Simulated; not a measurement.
# Magnetic state of MnAlGe from several starts

Wanted: the moments of MnAlGe and the energy of each order that was tried.

Calculated with an electronic-structure code; PBE; plane-wave spin-polarised DFT, collinear, PAW, self-consistent single point; PAW set soft_1.

### Step 1. The structure

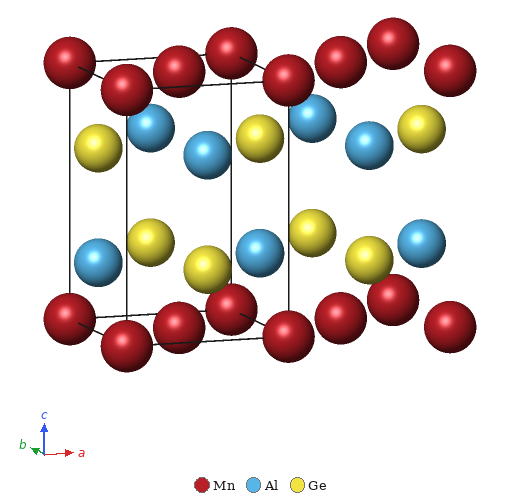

The cell as given, slightly off an axis (manganese red, aluminium blue, germanium yellow). 2×1×1 cells are drawn. Some periodic images of atoms are drawn too.

### Step 2. Run 1 (ferro ++)

The density is converged from the given moments; the state reached depends on that start.

All moments start parallel, the simplest order.

input.yaml reads:

```yaml
crystal:
  lattice:
    - [3.914, 0.0, 0.0]
    - [0.0, 3.914, 0.0]
    - [0.0, 0.0, 5.933]
  atoms:
    - { symbol: Mn, position: [0.0, 0.0, 0.0], spin: 3.5 }
    - { symbol: Mn, position: [0.5, 0.5, 0.0], spin: 3.5 }
    - { symbol: Al, position: [0.5, 0.0, 0.727] }
    - { symbol: Al, position: [0.0, 0.5, 0.273] }
    - { symbol: Ge, position: [0.5, 0.0, 0.28] }
    - { symbol: Ge, position: [0.0, 0.5, 0.72] }
magnetization:
  spin_polarized: true
kpoints:
  mp_grid: { grid: [8, 8, 8] }
hamiltonian:
  xc: pbe
  pseudopotentials: { kind: paw, paw: { folder: soft_1 } }
scf:
  occupations: { method: fermi_dirac, width: 0.05 }
  lower_state_search: "off"
checkpoint:
  write: ground.run
  compress: false
  write_wavefunctions: false
  write_every: 100000
```

On the command line:

```
$ dft run input.yaml --threads 4 --pin off --max-ram 15360MiB --backend cpu --events-out ev --progress --plain --runs-dir out
```

Numbers of over 12 decimals in the logs are rounded to 6 here.

The program printed:

```text
Engine: dft, aarch64-unknown-linux-gnu
Pseudopotentials: kind: paw
Pseudopotential: Mn, paw, valence charge 15, recommended cutoff 420 eV (normal), soft_1/Mn.paw
Pseudopotential: Al, paw, valence charge 3, recommended cutoff 420 eV (normal), soft_1/Al.paw
Pseudopotential: Ge, paw, valence charge 14, recommended cutoff 420 eV (normal), soft_1/Ge.paw
Functional definition: PBE
  parameter kappa = 0.804
  parameter beta = 0.066725
  exchange = pbe_x(kappa = kappa, mu = beta*pi^2/3)
  correlation = pbe_c(beta = beta)
Crystal: 6 atoms, lattice volume = 90.890 Å³
Basis set: ecut = 420 eV, 1787 PW (Γ)
Bands: 43, of which v1, the nominal top of the filled ones, is band 32 counted from 1 (31 counted from 0)
Symmetry: 16 space group operations
Space group: P4/nmm (ITA 129), of the structure as read, at distance tolerance 4.5e-5 Å
Magnetic group: BNS 129.411 (UNI 1071), of the structure as read, at distance tolerance 4.5e-5 Å
k-points: 75 of 512
Non-local potential: Mn, projectors of the file, l = 0: 3, l = 1: 2, l = 2: 3, l = 3: 1
Non-local potential: Al, projectors of the file, l = 0: 2, l = 1: 2, l = 2: 1
Non-local potential: Ge, projectors of the file, l = 0: 2, l = 1: 2, l = 2: 3, l = 3: 1
PAW form: soft (Blöchl's): semilocal exchange-correlation on the pseudo side does not see the compensation charge
PAW one-centre angular grid: Mn, 590 points (default); XC on 64 Gauss nodes
PAW one-centre angular grid: Al, 110 points (default); XC on 64 Gauss nodes
PAW one-centre angular grid: Ge, 590 points (default); XC on 64 Gauss nodes
Initial density: superposition of atomic densities (chi_scale 0.1, normalization cell)
Starting moments: Σ|m| = 7 μB on 2 of 6 sites
Initial wavefunctions: pseudopotential atomic-orbital guess
Functional: x = pbe(κ = 0.804, μ = 0.219515), c = pbe(β = 0.066725)
SCF iter   1: F=—  HF=-17465.084597 eV  |F-HF|=—  |Δ(HF+E_count)|=         —  Δρ=8.32e-2 (↑2.08e-2 ↓8.32e-2)  dr2=1.72e1  dr2_m=1.39e0  M=4.642 μB ∫|m|=5.326 μB  β_m=0.30  ethr=3.10e-3  ⟨swp⟩=6.8  Hψ=25113  notcnv=0  defer=7
preconditioner: auto → Kerker (q_TF=auto, 2.573 Å⁻¹)  [metal: Δε(μ)=0.011 eV  Ē_g=15.343 eV  σ=0.050 eV  W_gap=0.06  n_scr=28 (ndim 8)  ℏωp=27.0 eV  f_vac=0.000  D(μ)=3.80/eV (n_scr^D=36)]
spin=Collinear: Kerker preconditioning applied to the charge; magnetization (m = ρ↑ − ρ↓) channel mixes plain (no charge-response kernel on spin).
SCF iter   2: F=—  HF=-17464.123306 eV  |F-HF|=—  |Δ(HF+E_count)|=   9.61e-1  Δρ=5.05e-2 (↑5.05e-2 ↓3.97e-2)  dr2=3.04e0  dr2_m=1.45e0  M=4.692 μB ∫|m|=5.506 μB  β_m=0.30  ethr=3.10e-3  ⟨swp⟩=2.7  Hψ=10919  notcnv=0  defer=420
Mixer restart at iter 2: flushing history
spin-set hold released at iteration 2 (the charge has settled, or the pull on large starting moments outlasts its swing): the magnetisation degrees of freedom join the quasi-Newton model from the next iteration; the mixer history was flushed
SCF iter   3: F=—  HF=-17463.982134 eV  |F-HF|=—  |Δ(HF+E_count)|=   1.41e-1  Δρ=3.76e-2 (↑3.15e-2 ↓3.76e-2)  dr2=2.75e0  dr2_m=8.52e-1  M=4.581 μB ∫|m|=5.360 μB  β_m=0.65  ethr=3.10e-3  ⟨swp⟩=2.0  Hψ=7788  notcnv=0  defer=415
SCF iter   4: F=—  HF=-17464.316359 eV  |F-HF|=—  |Δ(HF+E_count)|=   3.34e-1  Δρ=6.32e-2 (↑6.32e-2 ↓1.67e-2)  dr2=4.56e0  dr2_m=5.00e-1  M=3.895 μB ∫|m|=4.623 μB  β_m=0.50  ethr=3.10e-3  ⟨swp⟩=2.9  Hψ=9502  notcnv=0  defer=415
SCF iter   5: F=—  HF=-17463.727236 eV  |F-HF|=—  |Δ(HF+E_count)|=   5.89e-1  Δρ=1.32e-2 (↑1.32e-2 ↓3.04e-3)  dr2=1.36e-1  dr2_m=4.09e-2  M=3.639 μB ∫|m|=4.322 μB  β_m=0.75  ethr=3.10e-3  ⟨swp⟩=2.2  Hψ=11756  notcnv=0  defer=378
SCF iter   6: F=—  HF=-17463.749771 eV  |F-HF|=—  |Δ(HF+E_count)|=   2.25e-2  Δρ=3.37e-3 (↑3.37e-3 ↓3.33e-3)  dr2=5.55e-2  dr2_m=8.99e-4  M=3.459 μB ∫|m|=4.018 μB  β_m=0.74  ethr=2.13e-4  ⟨swp⟩=2.2  Hψ=9065  notcnv=0  defer=376
SCF iter   7: F=—  HF=-17463.745113 eV  |F-HF|=—  |Δ(HF+E_count)|=   4.66e-3  Δρ=2.45e-3 (↑8.20e-4 ↓2.45e-3)  dr2=5.26e-3  dr2_m=1.80e-3  M=3.462 μB ∫|m|=4.013 μB  β_m=0.81  ethr=8.67e-5  ⟨swp⟩=2.9  Hψ=10769  notcnv=0  defer=376
SCF iter   8: F=—  HF=-17463.745684 eV  |F-HF|=—  |Δ(HF+E_count)|=   5.71e-4  Δρ=8.90e-4 (↑5.79e-4 ↓8.90e-4)  dr2=1.66e-3  dr2_m=7.07e-5  M=3.443 μB ∫|m|=3.969 μB  β_m=0.90  ethr=8.22e-6  ⟨swp⟩=2.0  Hψ=9608  notcnv=0  defer=368
SCF iter   9: F=—  HF=-17463.745510 eV  |F-HF|=—  |Δ(HF+E_count)|=   1.74e-4  Δρ=8.67e-4 (↑2.90e-4 ↓8.67e-4)  dr2=7.99e-4  dr2_m=1.93e-4  M=3.435 μB ∫|m|=3.945 μB  β_m=0.78  ethr=2.59e-6  ⟨swp⟩=2.1  Hψ=9711  notcnv=0  defer=360
SCF iter  10: F=—  HF=-17463.745507 eV  |F-HF|=—  |Δ(HF+E_count)|=   3.87e-6  Δρ=3.89e-4 (↑9.63e-5 ↓3.89e-4)  dr2=2.06e-4  dr2_m=2.70e-5  M=3.438 μB ∫|m|=3.953 μB  β_m=0.89  ethr=1.25e-6  ⟨swp⟩=1.2  Hψ=6331  notcnv=0  defer=358
SCF iter  11: F=—  HF=-17463.745497 eV  |F-HF|=—  |Δ(HF+E_count)|=   9.48e-6  Δρ=7.05e-5 (↑4.54e-5 ↓7.05e-5)  dr2=2.62e-6  dr2_m=2.03e-6  M=3.439 μB ∫|m|=3.956 μB  β_m=0.92  ethr=3.22e-7  ⟨swp⟩=1.5  Hψ=6452  notcnv=0  defer=358
SCF iter  12: F=—  HF=-17463.745500 eV  |F-HF|=—  |Δ(HF+E_count)|=   2.44e-6  Δρ=3.98e-5 (↑3.98e-5 ↓1.64e-5)  dr2=3.90e-6  dr2_m=1.28e-7  M=3.439 μB ∫|m|=3.957 μB  β_m=0.96  ethr=4.10e-9  ⟨swp⟩=2.9  Hψ=11783  notcnv=0  defer=358
SCF iter  13: F=—  HF=-17463.745499 eV  |F-HF|=—  |Δ(HF+E_count)|=   2.50e-7  Δρ=5.24e-6 (↑4.12e-6 ↓5.24e-6)  dr2=1.42e-7  dr2_m=1.36e-9  M=3.439 μB ∫|m|=3.957 μB  β_m=0.95  ethr=4.10e-9  ⟨swp⟩=1.6  Hψ=6405  notcnv=0  defer=358
SCF iter  14: F=-17463.745499 eV  HF=-17463.745499 eV  |F-HF|=1.56e-8  |Δ(HF+E_count)|=   1.32e-8  Δρ=1.94e-6 (↑1.94e-6 ↓1.64e-6)  dr2=1.63e-8  dr2_m=1.04e-10  M=3.439 μB ∫|m|=3.957 μB  ethr=1.56e-10  ⟨swp⟩=2.0  Hψ=11833  notcnv=0
SCF 1 converged in 14 iterations: F = -17463.745499 eV  dr2 = 1.63e-8
  greatest PAW one-centre occupation: 1.000 electrons in one spin orbital (limit 2), on the Mn atom at site 1 (counted from 0), in its partial waves of l = 0
SCF converged after 14 iterations
Magnetization: 3.4394 μB (33.7197 up, 30.2803 down)
Absolute magnetization: 3.9581 μB (∫|ρ↑−ρ↓|, with the PAW one-centre terms)
Spin contamination: 0.1192 ħ² per cell (⟨S²⟩ above its minimum at these occupations)
Per-site moments (μB) at R_I (Å): [(1.753605, 1.047889), (1.753605, 1.047889), (-0.024765, 1.047889), (-0.024765, 1.047889), (-0.050088, 1.058894), (-0.050088, 1.058894)]
Free energy (F): -17463.745499 eV
Harris-Foulkes:  -17463.745499 eV  (|F-HF|=1.56e-8)
Internal energy: -17463.721087 eV  (E = F + TS)
E sigma→0 (E₀):  -17463.733293 eV
Entropy (-TS):   -0.024412 eV (-4.069 meV/atom)
Fermi energy:    12.264550 eV
--- Per-component energies (eV) ---
  E_band       = -705.496792
  E_kinetic    = 875.195942
  E_local      = -10177.391328  (includes V_loc(G=0)·N_el)
  E_nonlocal   = 1373.969850
  E_hartree    = 4495.280607
  E_xc         = -440.043760
  E_vxc        = -471.986494  (∫ρ·V_xc dr)
  E_paw        = -7623.288299  (= ΣΔE_a)
  E_vpaw       = -1295.834107  (= ΣTr[D̂ρ^β])
  E_aug_tail   = 0.000223  (compensation charges beyond the density's cutoff)
  E_ewald      = -5967.444322
  E_smearing   = -0.024412  (= −TS)
  E_closure    = -0.000000  (closes the sum)
  Σ components = -17463.745499   (vs F -17463.745499, Δ=0.00e0)
```

Elapsed: 12 s, on 4 threads of Arm Neoverse V2, shared host; peak memory 0.65 GiB.

Site moment by atom:

```csv
atom,site moment (μB)
Mn1,1.75
Mn2,1.75
Al3,-0.02
Al4,-0.02
Ge5,-0.05
Ge6,-0.05
```

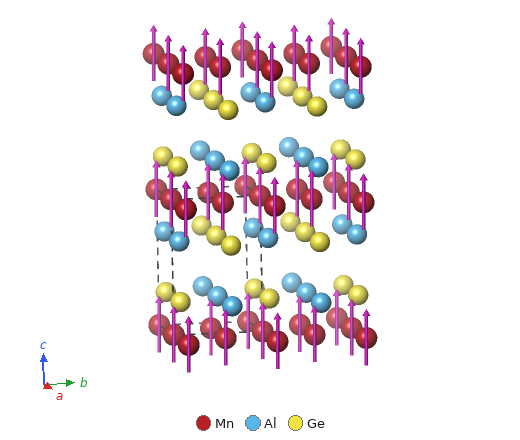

Site moment as arrows, the longest 1.75 μB. Up and down stand for the sign. Arrows give size and sign along the axis of quantisation, drawn up and down the page. 2×2×2 cells are drawn. Some periodic images of atoms are drawn too.

The run ends ferromagnetic, with moments up to 1.75 μB.

### Step 3. Run 2 (antiferro +−)

Opposed moments come next; the k mesh has the same density, so that energies compare.

Changes to input.yaml since step 2:

```diff
@@ -7,3 +7,3 @@
     - { symbol: Mn, position: [0.0, 0.0, 0.0], spin: 3.5 }
-    - { symbol: Mn, position: [0.5, 0.5, 0.0], spin: 3.5 }
+    - { symbol: Mn, position: [0.5, 0.5, 0.0], spin: -3.5 }
     - { symbol: Al, position: [0.5, 0.0, 0.727] }
@@ -27 +27,6 @@
   write_every: 100000
+output:
+  write_density: true
+  write_potential: true
+  elf: true
+  volumetric_format: npy
```

The program printed:

```text
[...]
Crystal: 6 atoms, lattice volume = 90.890 Å³
Basis set: ecut = 420 eV, 1787 PW (Γ)
Bands: 43, of which v1, the nominal top of the filled ones, is band 32 counted from 1 (31 counted from 0)
Symmetry: 8 space group operations
[...]
k-points: 75 of 512 (time reversal used)
[...]
Starting moments: Σ|m| = 7 μB on 2 of 6 sites
Starting magnetic order: antiferromagnet; an inversion exchanges its spin sublattices: spin-degenerate at every k-point
[...]
SCF iter   1: F=—  HF=-17465.050038 eV  |F-HF|=—  |Δ(HF+E_count)|=         —  Δρ=6.65e-2 (↑6.65e-2 ↓6.65e-2)  dr2=1.94e1  dr2_m=1.80e0  M=-0.000 μB ∫|m|=5.172 μB  β_m=0.30  ethr=3.10e-3  ⟨swp⟩=5.9  Hψ=24681  notcnv=0  defer=31
[...]
SCF iter  15: F=-17463.410603 eV  HF=-17463.410603 eV  |F-HF|=1.36e-8  |Δ(HF+E_count)|=   3.13e-8  Δρ=2.20e-6 (↑2.20e-6 ↓1.70e-6)  dr2=1.46e-8  dr2_m=4.45e-10  M=0.000 μB ∫|m|=4.827 μB  ethr=8.74e-11  ⟨swp⟩=1.0  Hψ=17327  notcnv=0
SCF 1 converged in 15 iterations: F = -17463.410603 eV  dr2 = 1.46e-8
[...]
SCF converged after 15 iterations
Magnetization: 0.0000 μB (32.0000 up, 32.0000 down)
Absolute magnetization: 4.8321 μB (∫|ρ↑−ρ↓|, with the PAW one-centre terms)
[...]
Per-site moments (μB) at R_I (Å): [(2.102688, 1.047889), (-2.102670, 1.047889), (-5.4476211325736846e-6, 1.047889), (-5.447621132186229e-6, 1.047889), (1.6547994914029494e-6, 1.058894), (1.6547994920936243e-6, 1.058894)]
Free energy (F): -17463.410603 eV
[...]
Internal energy: -17463.376744 eV  (E = F + TS)
E sigma→0 (E₀):  -17463.393674 eV
Entropy (-TS):   -0.033859 eV (-5.643 meV/atom)
Fermi energy:    12.225006 eV
[...]
--- Band table (eV; the first three rows and the last of 150) ---
  k-point 0 ↑: bands = [... 28 lower, 10.8553, 11.7717, 11.8801, 11.8801, 12.6054, 12.9709, 13.4299, 15.5178, ... 7 higher]
  k-point 1 ↑: bands = [... 28 lower, 10.6686, 11.7498, 11.8665, 11.8665, 12.4879, 13.3956, 13.4300, 15.0025, ... 7 higher]
  k-point 2 ↑: bands = [... 28 lower, 10.4406, 11.6684, 11.8237, 11.8237, 12.4303, 13.4303, 14.1602, 14.3262, ... 7 higher]
  k-point 74 ↓: bands = [... 28 lower, 10.1863, 10.2569, 10.5149, 12.2733, 12.2733, 12.6297, 13.8454, 13.9080, ... 7 higher]
```

The job ended after 24 s (4 threads; peak memory 0.67 GiB; 97 s of CPU time).

Site moment by atom:

```csv
atom,site moment (μB)
Mn1,2.10
Mn2,-2.10
Al3,0.00
Al4,0.00
Ge5,0.00
Ge6,0.00
```

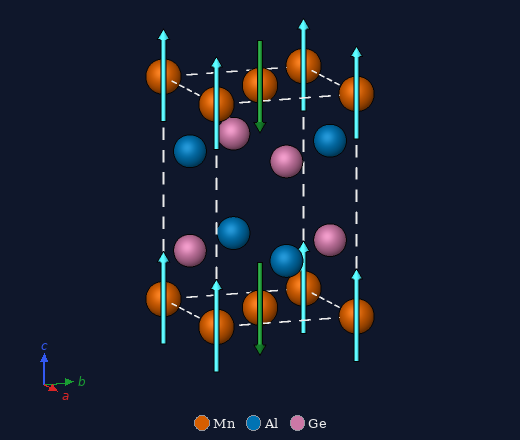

Site moment as arrows, the longest 2.10 μB. Up and down stand for the sign. Arrows give size and sign along the axis of quantisation, drawn up and down the page. The two directions have two colours. Some periodic images of atoms are drawn too.

The run ends antiferromagnetic, with moments up to 2.10 μB, 55.8 meV an atom above the first run in free energy.

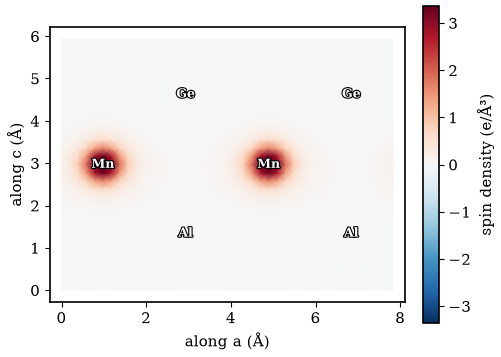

Spin density in the ac plane at fractional y = 0.000, with atoms of Mn and Al and Ge within 0.2 Å of it. The map starts off the cell's origin, so that atoms lie inside it.

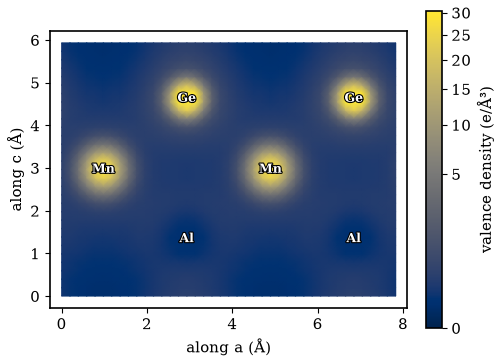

Valence density in the ac plane at fractional y = 0.000, with atoms of Mn and Al and Ge within 0.2 Å of it. It is the smooth field of the valence electrons, not physical close to the nuclei. The map starts off the cell's origin, so that atoms lie inside it. The colour scale is stretched toward low values.

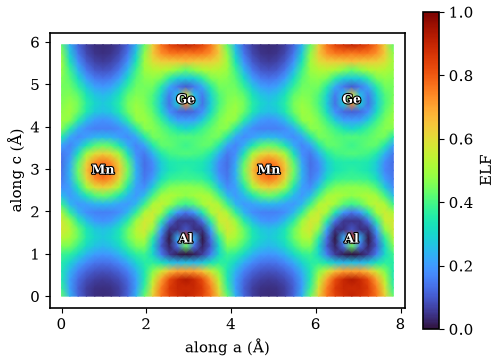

ELF in the ac plane at fractional y = 0.000, with atoms of Mn and Al and Ge within 0.2 Å of it. It is the smooth field of the valence electrons, not physical close to the nuclei. The map starts off the cell's origin, so that atoms lie inside it.

### Step 4. Start 3: antiferro q=(0,0,1/2) +−+−

Wavevectors q are in fractions of the reciprocal vectors of the first cell as typed.

This order needs a doubled cell of 12 atoms.

input.yaml, the sections that differ from step 3:

```yaml
crystal:
  lattice:
    - [3.914, 0.0, 0.0]
    - [0.0, 3.914, 0.0]
    - [0.0, 0.0, 11.866]
  atoms:
    - { symbol: Mn, position: [0.0, 0.0, 0.0], spin: 3.5 }
    - { symbol: Mn, position: [0.0, 0.0, 0.5], spin: -3.5 }
    - { symbol: Mn, position: [0.5, 0.5, 0.0], spin: 3.5 }
    - { symbol: Mn, position: [0.5, 0.5, 0.5], spin: -3.5 }
    - { symbol: Al, position: [0.5, 0.0, 0.3635] }
    - { symbol: Al, position: [0.5, 0.0, 0.8635] }
    - { symbol: Al, position: [0.0, 0.5, 0.1365] }
    - { symbol: Al, position: [0.0, 0.5, 0.6365] }
    - { symbol: Ge, position: [0.5, 0.0, 0.14] }
    - { symbol: Ge, position: [0.5, 0.0, 0.64] }
    - { symbol: Ge, position: [0.0, 0.5, 0.36] }
    - { symbol: Ge, position: [0.0, 0.5, 0.86] }
kpoints:
  mp_grid: { grid: [8, 8, 4] }
# magnetization, hamiltonian, scf, checkpoint: as in step 3
# output: removed
```

The program printed:

```text
[...]
Crystal: 12 atoms, lattice volume = 181.780 Å³
Basis set: ecut = 420 eV, 3583 PW (Γ)
Bands: 86, of which v1, the nominal top of the filled ones, is band 64 counted from 1 (63 counted from 0)
Symmetry: 16 space group operations
[...]
k-points: 45 of 256
[...]
Starting moments: Σ|m| = 14 μB on 4 of 12 sites
[...]
Free energy (F): -34927.462003 eV
[...]
Internal energy: -34927.408785 eV  (E = F + TS)
E sigma→0 (E₀):  -34927.435394 eV
Entropy (-TS):   -0.053219 eV (-4.435 meV/atom)
Fermi energy:    12.274609 eV
[...]
[key lines of the parts left out:]
SCF converged after 14 iterations
Magnetization: 0.0000 μB (64.0000 up, 64.0000 down)
```

Wall time 14 s (4 threads); peak memory 1.2 GiB; 57 s of CPU time.

Site moment by atom:

```csv
atom,site moment (μB)
Mn1,1.75
Mn2,-1.75
Mn3,1.75
Mn4,-1.75
Al5,0.02
Al6,-0.02
Al7,-0.02
Al8,0.02
Ge9,-0.04
Ge10,0.04
Ge11,0.04
Ge12,-0.04
```

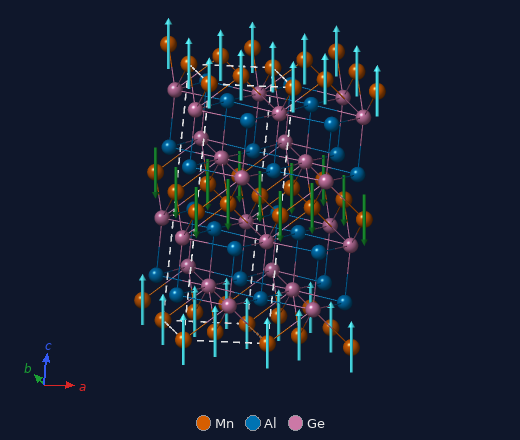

Site moment as arrows, the longest 1.75 μB. Up and down stand for the sign. Arrows give size and sign along the axis of quantisation, drawn up and down the page. The two directions have two colours. 2×2×1 cells are drawn. Some periodic images of atoms are drawn too.

The run ends antiferromagnetic, with moments up to 1.75 μB, 2.42 meV an atom above the first run in free energy.

### Step 5. Order 4, typed as antiferro q=(0,1/2,1/2) +−+−

A self-consistent run from these starting moments shows which magnetic state they lead to.

This order needs a doubled cell of 12 atoms.

This run holds the same structure in another cell (b 3.914 → 7.828 Å, c 11.866 → 7.108 Å, α 90.0 → 56.6°).

input.yaml, the sections that differ from step 4:

```yaml
crystal:
  lattice:
    - [3.914, 0.0, 0.0]
    - [0.0, 7.828, 0.0]
    - [0.0, 3.914, 5.933]
  atoms:
    - { symbol: Mn, position: [0.0, 0.0, 0.0], spin: 3.5 }
    - { symbol: Mn, position: [0.0, 0.5, 0.0], spin: -3.5 }
    - { symbol: Mn, position: [0.5, 0.25, 0.0], spin: 3.5 }
    - { symbol: Mn, position: [0.5, 0.75, 0.0], spin: -3.5 }
    - { symbol: Al, position: [0.5, 0.6365, 0.727] }
    - { symbol: Al, position: [0.5, 0.1365, 0.727] }
    - { symbol: Al, position: [0.0, 0.1135, 0.273] }
    - { symbol: Al, position: [0.0, 0.6135, 0.273] }
    - { symbol: Ge, position: [0.5, 0.86, 0.28] }
    - { symbol: Ge, position: [0.5, 0.36, 0.28] }
    - { symbol: Ge, position: [0.0, 0.89, 0.72] }
    - { symbol: Ge, position: [0.0, 0.39, 0.72] }
kpoints:
  mp_grid: { grid: [8, 4, 8] }
# magnetization, hamiltonian, scf, checkpoint: as in step 4
```

The program printed:

```text
[...]
Crystal: 12 atoms, lattice volume = 181.780 Å³
Basis set: ecut = 420 eV, 3579 PW (Γ)
Bands: 86, of which v1, the nominal top of the filled ones, is band 64 counted from 1 (63 counted from 0)
Symmetry: 4 space group operations
[...]
k-points: 90 of 256
[...]
Starting moments: Σ|m| = 14 μB on 4 of 12 sites
[...]
Free energy (F): -34927.178006 eV
[...]
Internal energy: -34927.133946 eV  (E = F + TS)
E sigma→0 (E₀):  -34927.155976 eV
Entropy (-TS):   -0.044060 eV (-3.672 meV/atom)
Fermi energy:    12.167341 eV
[...]
[key lines of the parts left out:]
SCF converged after 14 iterations
Magnetization: 0.0000 μB (64.0000 up, 64.0000 down)
```

It took 29 s on 4 threads; peak memory 1.8 GiB; 1.9 min of CPU time.

The run ends antiferromagnetic, with moments up to 1.96 μB, 26.1 meV an atom above the first run in free energy.

(Part 1 of 2 ends here.)

[Logs and program files are shortened in this print: banners, set-up blocks, solver, clock and traceback lines can be left out without a mark of their own.]

[Logs are printed without paths, hosts, clocks, repeated set-up lines and the standing remarks that a program may print on its own settings, such as how far it seeks lower states.]

[Hosts, paths, dates, database ids (printed as entryN), source tags and the programs' standing remarks are cut or masked in the printed files.]

[Where a cell is said to come from a database of computed structures, the database is the Materials Project.]
